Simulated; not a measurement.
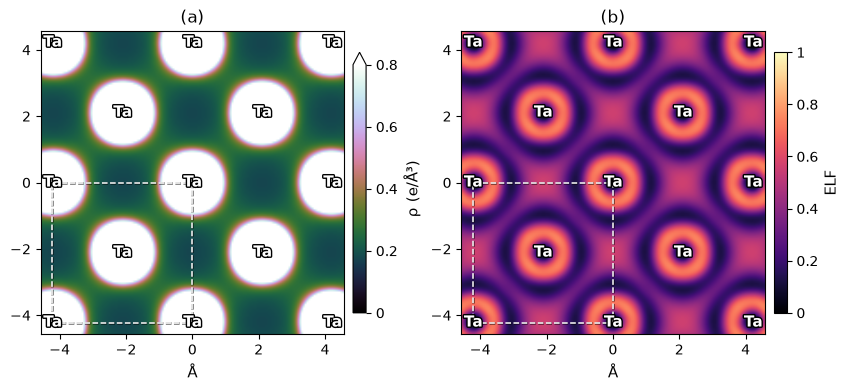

*Ta. (a) valence electron density; (b) electron localisation function on the (100) plane of the conventional cell.*

Space group Fm-3m.

These are results of an electronic-structure code, Kohn-Sham DFT of a periodic cell, PBE, built-in PAW, not measurements.

Core electrons are frozen (PAW), and the valence fields are smoothed inside the atomic spheres.

```
Ta
1.0
     4.22000    0.00000    0.00000
     0.00000    4.22000    0.00000
     0.00000    0.00000    4.22000
Ta
4
Direct
  0.00000 0.00000 0.00000
  0.50000 0.50000 0.00000
  0.50000 0.00000 0.50000
  0.00000 0.50000 0.50000
```

**What does the map show?**

- Atoms in the plane: Ta.
- Ta–Ta (2.98 Å): ρ at the midpoint is about 0.27 e/Å³; the ELF is about 0.30 at the midpoint.
- Between the atoms the lowest density in this plane is 0.18 e/Å³.
- The features right at Ta lie inside the PAW spheres, where the map follows smoothed inner orbitals and isn't to be read closely.

The PBE single point behind this needed 0.6 s on 2 threads of Arm Neoverse V2, with a peak memory of 0.26 GiB. Launch command: `dft run input.yaml --threads 2 --pin off --max-ram 5632MiB --backend cpu --events-out ev --progress --plain --runs-dir out`. The host was shared, so the time is rough. The program was a development build.
